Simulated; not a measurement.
## Atomic calculation for S²⁺

S²⁺ (Z = 16, 14 electrons) in the configuration [Ne] 3s2 3p2. Computed at this level: scalar-relativistic Kohn-Sham, LDA (Slater exchange, Perdew-Wang correlation), spin-unpolarised, spherical densities, finite nucleus (the in-house radial solver).

**The input**
```
Z 16
configuration [Ne] 3s2 3p2
relativity scalar-relativistic
functional lda,pw
spin unpolarised
nucleus finite rms 3.2611 fm
c 137.035999084
```

Energies in input and log are in hartree, lengths in bohr (the nuclear radius in fm).

**Log**
```
1s      1   2.0000         -89.06740872
2s      1   2.0000          -8.69065555
2p      1   6.0000          -6.69898332
3s      1   2.0000          -1.44781881
3p      1   2.0000          -1.03166295
Etot -396.573831148935
Ekin 397.8092073159029
Encl -934.3545914889557
Eh 163.480991455028
Exc -23.50943843091015
err 8.121301943810353e-10
it 13
```

**Orbitals**

```
orbital  occupation  energy (eV)  ⟨r⟩ (bohr)  outer maximum (bohr)
     1s           2      −2423.6     0.09715                0.0635
     2s           2     −236.485      0.4804                 0.389
     2p           6     −182.289      0.4425                 0.325
     3s           2      −39.397       1.577                  1.36
     3p           2      −28.073       1.763                  1.49
```

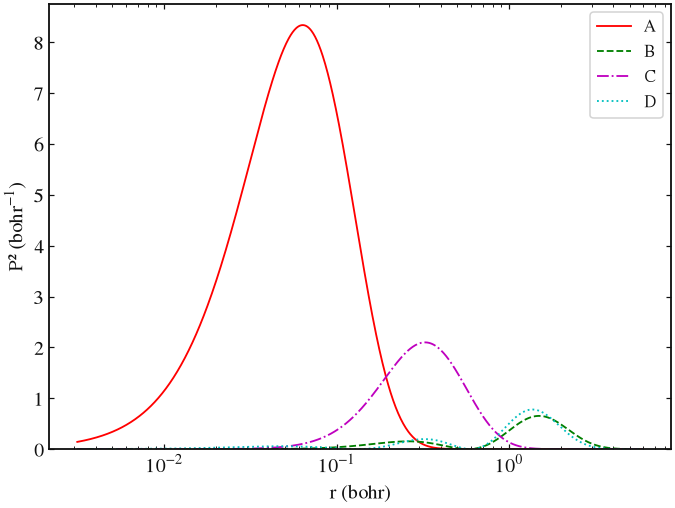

The radial probability densities P² of 1s, 3s, 3p and 2p. A is 1s; B is 3p; C is 2p; D is 3s. 1s: outer maximum at 0.0635 bohr, ⟨r⟩ = 0.0971 bohr, 0 nodes, eigenvalue −2424 eV; 2p: outer maximum at 0.325 bohr, ⟨r⟩ = 0.443 bohr, 0 nodes, eigenvalue −182.3 eV; 3s: outer maximum at 1.36 bohr, ⟨r⟩ = 1.58 bohr, 2 nodes, eigenvalue −39.4 eV; 3p: outer maximum at 1.49 bohr, ⟨r⟩ = 1.76 bohr, 1 node, eigenvalue −28.1 eV.

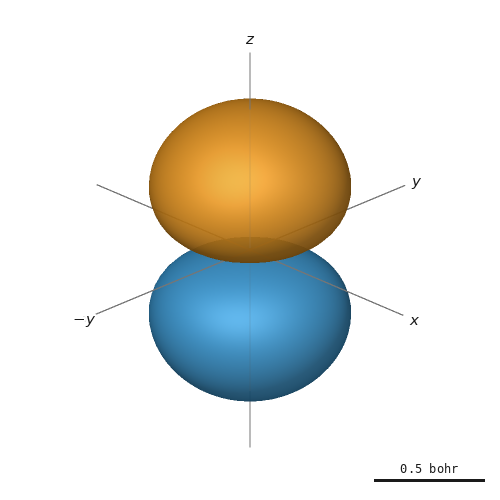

The 2p(z) orbital. The surface of constant |ψ| that holds about 80 % of the electron is drawn, orange where ψ is positive and blue where it is negative. The radial function comes from the spherical calculation and is multiplied by a real spherical harmonic; the overall sign is chosen so that the largest lobe of P(r) is positive; at the scalar-relativistic level it is the large component. It has the nodal plane xy and no radial node. The maximum of P² lies at 0.325 bohr, ⟨r⟩ = 0.443 bohr, 90 % of the charge lies within 0.738 bohr, and the eigenvalue is −182.3 eV, with 6 electrons in the shell.

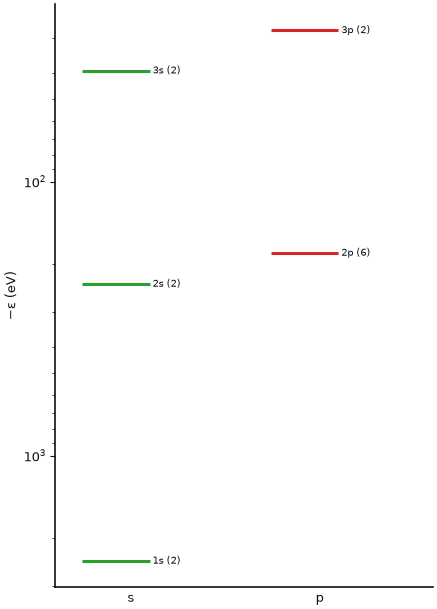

All occupied levels, on a logarithmic scale of binding energy, are drawn by angular momentum (occupations in brackets). The highest occupied level is 3p at −28.1 eV. From the top down the occupied levels run 3p (−28.1 eV), 3s (−39.4 eV), 2p (−182.3 eV), 2s (−236.5 eV), 1s (−2424 eV). The semi-empirical ionisation energy (NIST) is 34.9 eV; minus the highest level, 28.1 eV, lies 19 % below it, as is usual for a semilocal functional, whose potential decays too fast.

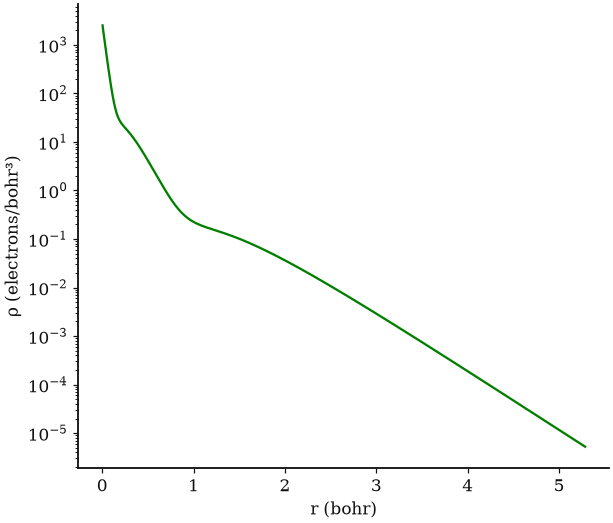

The electron density ρ(r) on a logarithmic scale. The density falls from 2500 electrons/bohr³ at the inner end (r = 0.0031 bohr) to 0.001 at r = 3.39 bohr, a common measure of the size of an atom or ion. The steps in the slope mark the shells; the radial density has its minima at 0.16 and 1.1 bohr.

**Results in brief**

```tsv
quantity	value
outcome	converged
total energy	−396.573831 hartree
kinetic energy	397.809207 hartree
electron–nucleus energy	−934.354591 hartree
Hartree energy	163.480991 hartree
exchange–correlation energy	−23.509438 hartree
radius at density 0.001 e/bohr³	3.39 bohr
SCF iterations	13
hardware	1 CPU thread, shared host
```

The run behind this needed 0.07 s on one thread (processor not recorded).
